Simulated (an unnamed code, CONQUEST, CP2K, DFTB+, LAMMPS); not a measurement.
# Free surface of aqueous Sr2+ and acetate, 4.6 mol of salt per kg of water at 360 K (102 atoms) in CP2K

Aim: run free surface of aqueous Sr2+ and acetate, 4.6 mol of salt per kg of water at 360 K (102 atoms) in CP2K and see how near its forces come to a plane-wave reference.

Program: CP2K 2026.2. Level of theory: the method is named at each step. Results are calculated unless marked as measured.

**1. The starting structure**

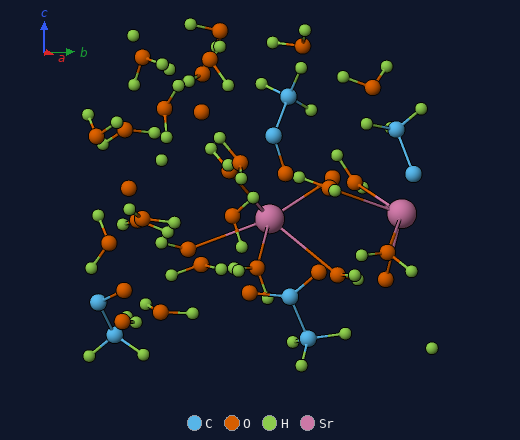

Start, viewed from the side, with the c axis up; carbon blue, oxygen orange, hydrogen green, strontium pink. Bonds to atoms that aren't drawn are left out. Some periodic images of atoms are drawn too.

The cell holds 102 atoms: 8 C, 32 O, 60 H and 2 Sr. Cell: a = 10.022 Å, b = 10.022 Å, c = 21.418 Å, α = 90.0°, β = 90.0°, γ = 90.0°. 24 H2O, 2 Sr2+, 4 acetate placed at random, at 1.48 g/cm³, as a film with 12 Å of vacuum; overlaps pushed apart, then 10 ps at 400 K with divalent ions of Li, Roberts, Chakravorty and Merz (J. Chem. Theory Comput. 9, 2733 (2013)); MMFF94 bonds, angles, torsions, charges and radii (Halgren, J. Comput. Chem. 17, 490 (1996)) in harmonic and 12-6 forms; SPC/E water (Berendsen, Grigera and Straatsma, J. Phys. Chem. 91, 6269 (1987)). Snapshot after 20 ps at 360 K and fixed volume. Vacuum lies along c.

The yardstick, on the same geometry:

```
method                                           : Kohn-Sham DFT, PBE, PAW, plane waves (unnamed code); cutoff 420 eV, Γ point, fermi-dirac smearing of 0.05 eV; PAW set soft_2
r.m.s. force component                           : 0.7266 eV/Å
longest force                                    : 2.928 eV/Å
gap (highest filled to lowest empty level) : 4.336 eV
SCF cycles                                       : 9
time                                             : 13 s on 4 threads of Intel Xeon 6975P-C (Granite Rapids), shared host
CPU time                                         : 48 s
```

**2. PBE, DZVP-MOLOPT-SR, 600/50 Ry, OT DIIS**

Method: Kohn-Sham DFT, PBE, GTH-PBE pseudopotentials, Gaussian and plane waves, DZVP-MOLOPT-SR-GTH, orbital transformation.

Input file input.inp:

```
&GLOBAL
  PROJECT cell
  RUN_TYPE ENERGY_FORCE
  PRINT_LEVEL LOW
&END GLOBAL
&FORCE_EVAL
  METHOD QS
  &DFT
    BASIS_SET_FILE_NAME BASIS_MOLOPT
    POTENTIAL_FILE_NAME GTH_POTENTIALS
    &MGRID
      CUTOFF 600
      REL_CUTOFF 50
      NGRIDS 5
    &END MGRID
    &QS
      EPS_DEFAULT 1.0E-12
    &END QS
    &SCF
      SCF_GUESS ATOMIC
      EPS_SCF 1.0E-06
      MAX_SCF 30
      &OT
        MINIMIZER DIIS
        PRECONDITIONER FULL_ALL
        ENERGY_GAP 0.001
      &END OT
      &OUTER_SCF
        EPS_SCF 1.0E-06
        MAX_SCF 8
      &END OUTER_SCF
      &PRINT
        &RESTART OFF
        &END RESTART
      &END PRINT
    &END SCF
    &XC
      &XC_FUNCTIONAL PBE
      &END XC_FUNCTIONAL
    &END XC
    &PRINT
      &MULLIKEN ON
      &END MULLIKEN
      &HIRSHFELD ON
        SHAPE_FUNCTION DENSITY
      &END HIRSHFELD
      &MO_CUBES
        NHOMO 1
        NLUMO 4
        WRITE_CUBE F
      &END MO_CUBES
    &END PRINT
  &END DFT
  &SUBSYS
    &CELL
      A 10.02244 0.00000 0.00000
      B 0.00000 10.02244 0.00000
      C 0.00000 0.00000 21.41834
    &END CELL
    &COORD
      C 7.32640 6.48562 6.97038
      C 7.74534 5.84659 8.28890
      O 7.64642 4.59609 8.41334
      O 8.36262 6.63115 9.06681
      H 7.55532 7.61074 7.12802
      H 6.24879 6.20690 6.81853
      H 8.02046 6.15318 6.17898
      C 8.83057 8.97169 13.46014
      C 9.37950 9.40516 12.11293
      O 9.14688 0.54672 11.74239
      O 0.10564 8.57259 11.54470
      H 9.32658 7.94890 13.66833
      H 7.71106 9.00336 13.45543
      H 9.28399 9.66314 14.11619
      C 3.24968 1.18876 6.93055
      C 4.10178 0.51946 7.98197
      O 3.59425 9.59548 8.58190
      O 5.11976 1.14105 8.39599
      H 3.74759 1.99437 6.34069
      H 2.44287 1.71344 7.44330
      H 2.79716 0.47496 6.26572
      C 8.32344 5.69044 14.48008
      C 9.14057 5.07727 13.32156
      O 0.17820 4.46600 13.61671
      O 8.91225 5.49059 12.13884
      H 7.75617 6.50256 14.02773
      H 9.03202 5.95573 15.39764
      H 7.63570 4.97414 14.84612
      O 1.21923 8.52970 8.61510
      H 0.57639 9.27467 8.43733
      H 2.15051 8.89291 8.64487
      O 5.34216 3.55145 15.05024
      H 6.14125 2.97676 14.87397
      H 5.48227 4.06701 15.89562
      O 3.31432 1.89224 10.46393
      H 2.37331 1.60389 10.28701
      H 3.45644 2.81079 10.09489
      O 9.50228 0.27953 7.66006
      H 8.68875 0.85712 7.59344
      H 9.71565 9.92141 6.76027
      O 9.70272 2.98027 15.71892
      H 0.35840 2.29895 15.99500
      H 0.02165 3.48921 14.92880
      O 5.68603 7.45198 11.51793
      H 6.68557 7.44377 11.48623
      H 5.35559 6.56650 11.84477
      O 5.18892 0.26179 13.15236
      H 5.91905 0.76551 13.61393
      H 4.41990 0.13971 13.77992
      O 7.49648 1.84473 7.83569
      H 6.56239 1.55077 8.03830
      H 7.52996 2.84337 7.79413
      O 7.40318 4.11030 10.77835
      H 7.54750 4.37089 9.82374
      H 8.00963 4.64640 11.36543
      O 2.83515 5.71319 8.93530
[... 42 atom lines left out ...]
      H 1.85395 9.19048 11.32880
      H 2.68130 8.24356 12.37080
      Sr 4.93084 9.85627 10.66933
      Sr 0.47837 6.54084 10.31914
    &END COORD
    &KIND C
      BASIS_SET DZVP-MOLOPT-SR-GTH-q4
      POTENTIAL GTH-PBE-q4
    &END KIND
    &KIND O
      BASIS_SET DZVP-MOLOPT-SR-GTH-q6
      POTENTIAL GTH-PBE-q6
    &END KIND
    &KIND H
      BASIS_SET DZVP-MOLOPT-SR-GTH-q1
      POTENTIAL GTH-PBE-q1
    &END KIND
    &KIND Sr
      BASIS_SET DZVP-MOLOPT-SR-GTH-q10
      POTENTIAL GTH-PBE-q10
    &END KIND
  &END SUBSYS
  &PRINT
    &FORCES ON
    &END FORCES
  &END PRINT
&END FORCE_EVAL
```

The run is started by

```sh
> OMP_NUM_THREADS=2 cp2k.psmp -i input.inp > output.txt
```

Numbers of over 12 decimals in the logs are rounded to 6 here.

What it wrote:

```text
CP2K| version string:                                       CP2K version 2026.2
 CP2K| Input file name                                                 input.inp
 GLOBAL| Basis set file name                                        BASIS_MOLOPT
 GLOBAL| Potential file name                                      GTH_POTENTIALS
 GLOBAL| Run type                                                   ENERGY_FORCE
 GLOBAL| Total number of message passing processes                             1
 GLOBAL| Number of threads for this process                                    2
 TOTAL NUMBERS AND MAXIMUM NUMBERS
  Total number of            - Atomic kinds:                                   4
                             - Atoms:                                        102
                             - Shell sets:                                   102
                             - Shells:                                       392
                             - Primitive Cartesian functions:                512
                             - Cartesian basis functions:                    890
                             - Spherical basis functions:                    848
  Maximum angular momentum of- Orbital basis functions:                        2
                             - Local part of the GTH pseudopotential:          2
                             - Non-local part of the GTH pseudopotential:      3
 SCF PARAMETERS         Density guess:                                    ATOMIC
                        max_scf:                                              30
                        eps_scf:                                        1.00E-06
                        Outer loop SCF in use
                        eps_scf                                         1.00E-06
                        max_scf                                                8
 Extrapolation method: initial_guess
 Number of electrons:                                                        304
[... lines left out ...]
  Step     Update method    Convergence         Total energy    Change
[... lines left out ...]
  Exchange-correlation energy:                               -157.091472
  Total energy:                                              -656.265275
  outer SCF iter =    1 RMS gradient =   0.28E-04 energy =       -656.2652747979
  ----------------------------------- OT ---------------------------------------
  Minimizer      : DIIS                : direct inversion
                                         in the iterative subspace
                                         using   7 DIIS vectors
                                         safer DIIS on
  Preconditioner : FULL_ALL            : diagonalization, state selective
  Precond_solver : DEFAULT
  stepsize       :    0.15000000                  energy_gap     :    0.00100000
  eps_taylor     :   0.10000E-15                  max_taylor     :             4
  ----------------------------------- OT ---------------------------------------
  Step     Update method    Convergence         Total energy    Change
[...]
4 OT DIIS     0.15E+00      -     0.00000234      -656.2654284799 -1.62E-06
     5 OT DIIS     0.15E+00      -     0.00000047      -656.2654285045 -2.47E-08
  *** SCF run converged in     5 steps ***
  Electronic density on regular grids:       -304.0000000000        0.0000000000
  Core density on regular grids:              303.9999999999       -0.0000000001
  Total charge density on r-space grids:       -0.0000000001
  Total charge density g-space grids:          -0.0000000001
  Overlap energy of the core charge distribution:               4.85976e-06
  Self energy of the core charge distribution:              -1637.686624
  Core Hamiltonian energy:                                    470.847572
  Hartree energy:                                             667.664912
  Exchange-correlation energy:                               -157.091293
  Total energy:                                              -656.265429
  outer SCF iter =    2 RMS gradient =   0.47E-06 energy =       -656.2654285045
  outer SCF loop converged in   2 iterations or   35 steps
 !-----------------------------------------------------------------------------!
                     Mulliken Population Analysis
 #  Atom  Element  Kind  Atomic population                           Net charge
       1     C        1          4.313465                             -0.313465
       2     C        1          3.699002                              0.300998
       3     O        2          6.374631                             -0.374631
[...]
101     Sr       4          8.613447                              1.386553
     102     Sr       4          8.636205                              1.363795
 # Total charge                            304.000000                  0.000000
 !-----------------------------------------------------------------------------!
 !-----------------------------------------------------------------------------!
                           Hirshfeld Charges
  #Atom  Element  Kind  Ref Charge     Population                    Net charge
      1       C      1       4.000          4.131                        -0.131
      2       C      1       4.000          3.783                         0.217
      3       O      2       6.000          6.143                        -0.143
[...]
101       Sr     4      10.000          9.515                         0.485
    102       Sr     4      10.000          9.478                         0.522
  Total Charge                                                            0.000
 !-----------------------------------------------------------------------------!
  Eigenvalues of the occupied subspace spin            1
      -1.34743856     -1.32263064     -0.92724063     -0.92045209
      -0.92015077     -0.91557238     -0.87188945     -0.85343892
      -0.84812461     -0.84348334     -0.84018805     -0.83827266
[...]
-0.14591459     -0.14538533     -0.14195894     -0.13901316
 Fermi Energy [eV] :   -3.782741
  Using OT eigensolver for additional unoccupied orbitals spin            1
  Lowest Eigenvalues of the unoccupied subspace spin            1
 OT| Eigensolver reached convergence in 143 iterations
       0.03054703      0.03472109      0.05401995      0.05488489
 HOMO - LUMO gap [eV] :    4.613967
 ENERGY| Total FORCE_EVAL ( QS ) energy [hartree]           -656.265429
 FORCES| Atomic forces [hartree/bohr]
 FORCES|   Atom     x               y               z               |f|
 FORCES|      1 -4.37017301E-03  2.66936800E-02  1.80959973E-02   3.25440637E-02
 FORCES|      2  1.85615666E-02  2.82525068E-02 -4.59715107E-02   5.70623842E-02
 FORCES|      3 -1.17239839E-02 -1.10773949E-02 -7.84740102E-03   1.79371731E-02
[...]
FORCES|    101  7.12083405E-03  2.89559159E-04  8.65807659E-03   1.12139383E-02
 FORCES|    102  2.23990326E-02 -1.78331181E-02 -5.59798807E-03   2.91731766E-02
 FORCES| Sum     9.94134000E-04  7.35113894E-03  9.36141982E-04
 FORCES| Total atomic force                                       7.47689160E-03
```

Hardware: 2 threads of Intel Xeon 6975P-C (Granite Rapids), shared host.

Banners, paths, timers and routine set-up lines are dropped from the logs unmarked, and long logs keep their key lines alone; longer cuts are marked.

Against the reference:

```yaml
r_m_s_force_component: 0.758 eV/Å
r_m_s_difference_of_force_components: 92.24 meV/Å
longest_difference_of_force_vectors: 474.7 meV/Å
force_difference_over_r_m_s_force: 12.7 %
slope_of_forces_against_the_reference_s: 1.036
correlation_of_force_components: 0.9932
spacing_of_highest_filled_and_lowest_empty_level: 4.614 eV
gap_difference: 0.2784 eV
```

Length of the force difference by element (eV/Å):

| element | atoms | mean | most |
| --- | --- | --- | --- |
| C | 8 | 0.25 | 0.46 |
| H | 60 | 0.047 | 0.13 |
| O | 32 | 0.18 | 0.47 |
| Sr | 2 | 0.070 | 0.099 |

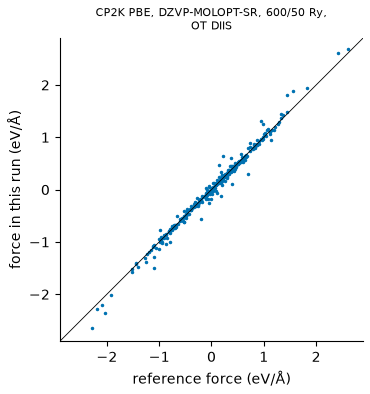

Force components against those of the reference; the line marks equality.

A closer look about Sr102, one of the 2 Sr atoms: 12 atoms, nearest first, numbered in the order of the input, with positions taken from that point.

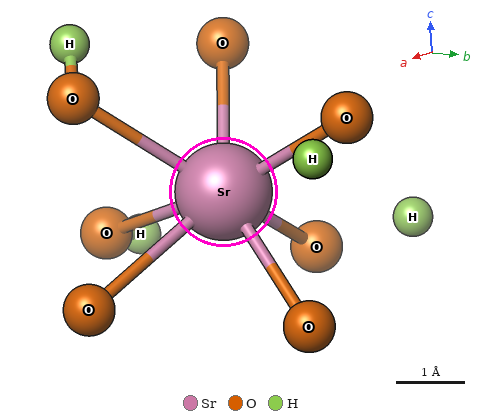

The atoms of the table, within 3.2 Å (arrows a, b, c point along x, y, z); some may hide others; the central atom is ringed.

| atom | x | y | z | distance (Å) | bonds | Hirshfeld charge (e) | Fx | Fy | Fz (eV/Å) |
| --- | --- | --- | --- | --- | --- | --- | --- | --- | --- |
| Sr102 | 0.00 | 0.00 | 0.00 | 0.00 | 7 | 0.52 | 1.15 | -0.92 | -0.29 |
| O11 | -0.37 | 2.03 | 1.23 | 2.40 | 2 | -0.23 | 0.46 | -0.12 | -0.99 |
| O4 | -2.14 | 0.09 | -1.25 | 2.48 | 2 | -0.20 | 0.33 | -0.77 | 1.26 |
| O25 | -1.59 | -1.05 | 1.82 | 2.63 | 2 | -0.20 | -0.06 | 0.23 | 0.30 |
| O68 | -0.42 | -2.47 | -0.93 | 2.68 | 3 | -0.29 | -0.19 | 0.28 | -0.09 |
| O65 | 1.53 | -1.55 | 1.57 | 2.68 | 3 | -0.27 | 0.86 | 0.06 | 0.13 |
| O29 | 0.74 | 1.99 | -1.70 | 2.72 | 3 | -0.29 | -0.62 | -0.30 | 0.13 |
| O56 | 2.36 | -0.83 | -1.38 | 2.86 | 3 | -0.25 | -0.18 | 0.30 | -0.93 |
| H79 | -2.62 | 1.52 | -0.77 | 3.12 | 1 | 0.10 | -0.29 | 0.62 | -0.73 |
| H69 | -1.40 | -2.55 | -1.15 | 3.13 | 1 | 0.10 | 1.29 | -0.27 | 0.13 |
| H67 | 0.93 | -2.01 | 2.23 | 3.14 | 1 | 0.10 | 0.53 | 0.51 | -0.26 |
| H99 | 1.38 | 2.65 | 1.01 | 3.15 | 1 | 0.13 | 0.54 | -0.76 | 0.65 |

Forces lie 13 % from the reference's.

**3. GFN1-xTB, OT DIIS**

Method: GFN1-xTB tight binding (the program's own implementation), orbital transformation.

Input file input.inp:

```
&GLOBAL
  PROJECT cell
  RUN_TYPE ENERGY_FORCE
  PRINT_LEVEL LOW
&END GLOBAL
&FORCE_EVAL
  METHOD QS
  &DFT
    &QS
      METHOD XTB
      &XTB
        GFN_TYPE 1
        DO_EWALD T
        CHECK_ATOMIC_CHARGES F
      &END XTB
    &END QS
    &SCF
      SCF_GUESS ATOMIC
      EPS_SCF 1.0E-06
      MAX_SCF 30
      &OT
        MINIMIZER DIIS
        PRECONDITIONER FULL_SINGLE_INVERSE
      &END OT
      &OUTER_SCF
        EPS_SCF 1.0E-06
        MAX_SCF 8
      &END OUTER_SCF
      &PRINT
        &RESTART OFF
        &END RESTART
      &END PRINT
    &END SCF
    &PRINT
      &MULLIKEN ON
      &END MULLIKEN
      &MO_CUBES
        NHOMO 1
        NLUMO 4
        WRITE_CUBE F
      &END MO_CUBES
    &END PRINT
  &END DFT
  &SUBSYS
    &CELL
      A 10.02244 0.00000 0.00000
      B 0.00000 10.02244 0.00000
      C 0.00000 0.00000 21.41834
    &END CELL
    &TOPOLOGY
      COORD_FILE_NAME structure.xyz
      COORD_FILE_FORMAT XYZ
    &END TOPOLOGY
  &END SUBSYS
  &PRINT
    &FORCES ON
    &END FORCES
  &END PRINT
&END FORCE_EVAL
```

Input file structure.xyz:

```xyz
102

C 7.32640 6.48562 6.97038
C 7.74534 5.84659 8.28890
O 7.64642 4.59609 8.41334
O 8.36262 6.63115 9.06681
H 7.55532 7.61074 7.12802
H 6.24879 6.20690 6.81853
H 8.02046 6.15318 6.17898
C 8.83057 8.97169 13.46014
C 9.37950 9.40516 12.11293
O 9.14688 0.54672 11.74239
O 0.10564 8.57259 11.54470
H 9.32658 7.94890 13.66833
H 7.71106 9.00336 13.45543
H 9.28399 9.66314 14.11619
C 3.24968 1.18876 6.93055
C 4.10178 0.51946 7.98197
O 3.59425 9.59548 8.58190
O 5.11976 1.14105 8.39599
H 3.74759 1.99437 6.34069
H 2.44287 1.71344 7.44330
[... 78 atom lines left out ...]
H 1.85395 9.19048 11.32880
H 2.68130 8.24356 12.37080
Sr 4.93084 9.85627 10.66933
Sr 0.47837 6.54084 10.31914
```

The run is started by

```sh
> OMP_NUM_THREADS=1 cp2k.psmp -i input.inp > output.txt
```

What it wrote:

```text
CP2K| version string:                                       CP2K version 2026.2
 CP2K| Input file name                                                 input.inp
 GLOBAL| Basis set file name                                           BASIS_SET
 GLOBAL| Potential file name                                           POTENTIAL
 GLOBAL| Run type                                                   ENERGY_FORCE
 GLOBAL| Total number of message passing processes                             1
 GLOBAL| Number of threads for this process                                    1
[... lines left out ...]
 Number of electrons:                                                        288
[... lines left out ...]
  Step     Update method    Convergence         Total energy    Change
[... lines left out ...]
  *** SCF run converged in    20 steps ***
[... lines left out ...]
  Total energy:                                              -201.448013
[... lines left out ...]
  outer SCF loop converged in   1 iterations or   20 steps
[... lines left out ...]
     101     Sr         4                 0.813872                      1.186128
     102     Sr         4                 0.812449                      1.187551
 # Total charge                         288.000000                      0.000000
  Eigenvalues of the occupied subspace spin            1
      -0.68903055     -0.68543417     -0.68507801     -0.68106555
      -0.67722966     -0.67670431     -0.67563062     -0.67550089
      -0.67500058     -0.67380405     -0.67355322     -0.66597773
[...]
-0.35714201     -0.35586629     -0.34923051     -0.34655109
      -0.34181574     -0.33674921     -0.33590711     -0.32956219
 Fermi Energy [eV] :   -8.967843
 ENERGY| Total FORCE_EVAL ( QS ) energy [hartree]           -201.448013
 FORCES| Atomic forces [hartree/bohr]
 FORCES|   Atom     x               y               z               |f|
 FORCES|      1 -4.24281394E-03  2.60259800E-02  8.47022501E-03   2.76965308E-02
 FORCES|      2  3.60437489E-02  7.50490472E-03 -6.76302115E-04   3.68229930E-02
 FORCES|      3 -1.01996289E-02  2.31094703E-02 -2.46800311E-02   3.53154921E-02
[...]
FORCES|    101  1.26183217E-03 -3.97842684E-03  1.92549204E-03   4.59647910E-03
 FORCES|    102  1.02452220E-02 -2.12658576E-03  1.35447048E-03   1.05509019E-02
 FORCES| Sum     8.20524204E-16 -1.28317496E-14  2.56999283E-15
 FORCES| Total atomic force                                       1.31122813E-14
```

Compared with the plane-wave run:

* r.m.s. force component: 0.8203 eV/Å
* r.m.s. difference of force components: 463.9 meV/Å
* longest difference of force vectors: 2747 meV/Å
* force difference over r.m.s. force: 63.85 %
* slope of forces against the reference's: 0.9334
* correlation of force components: 0.8268

Against the first run (13 %), the force difference from the reference is 64 % (20 SCF steps against 35); the model has changed, so this is no error of the program alone.

[end of part 1 of 2]

[Also dropped from logs without a mark: logging warnings of Python, and SIESTA's first energy breakdown and zero terms.]

[Logs are printed without paths, hosts, clocks, repeated set-up lines and the standing remarks that a program may print on its own settings, such as how far it seeks lower states.]

[Hosts, paths, dates, database ids (printed as entryN), source tags and the programs' standing remarks are cut or masked in the printed files.]

[The MMFF94 radii named for the starting cell were scaled by 0.96; in molecules described by MMFF94, hydrogen bound to N, O or S took a small fixed 12-6 site in their place.]
